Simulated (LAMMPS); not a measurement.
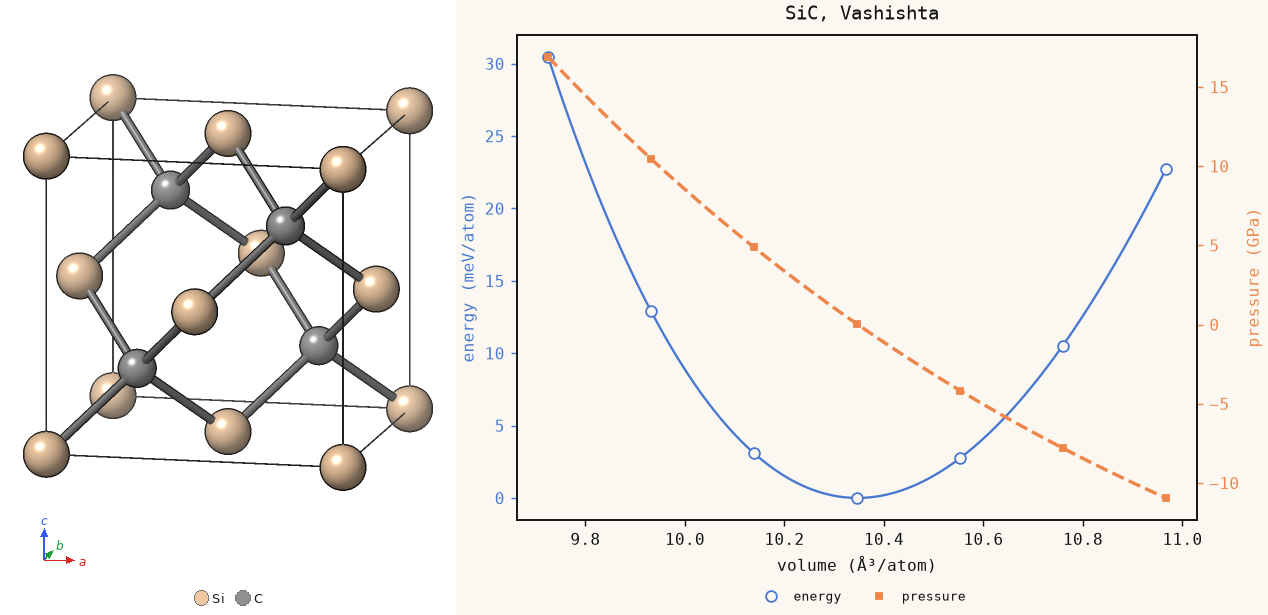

Figure. Energy and pressure against volume for SiC, space group F-43m (No. 216). The conventional cell is drawn beside the plot.

A third-order Birch–Murnaghan fit gives V0 = 10.35 Å³/atom, B0 = 225 GPa and B′ = 6.2. The energy is 30.47 meV/atom at volume 9.73 Å³/atom and 22.70 meV/atom at 10.97 Å³/atom; the lowest computed point is at volume 10.35 Å³/atom (0.00 meV/atom), in a single well. The pressure falls from 16.90 GPa at volume 9.73 Å³/atom to −10.95 GPa at 10.97 Å³/atom, and changes sign near 10.35 Å³/atom.

Calculation (LAMMPS 22 Jul 2025 update 4): interatomic potential or force field; energies at scaled volumes of the given cell, shape and fractions fixed unless a setting frees them, counted from the fit's minimum, third-order Birch-Murnaghan fit.

```csv
setting,value
method,Vashishta
potentials,SiC.vashishta
```

Cell as given: a = 3.082 Å, b = 3.082 Å, c = 3.082 Å, α = 60.00°, β = 60.00°, γ = 60.00°; 2 atoms.

Run time: a run of the LAMMPS calculation behind this took 0.09 s (wall time) on one thread of Arm Neoverse V1. Launch command: `lmp -in in.lammps -log none -nocite`. The host was shared, so the time is rough.
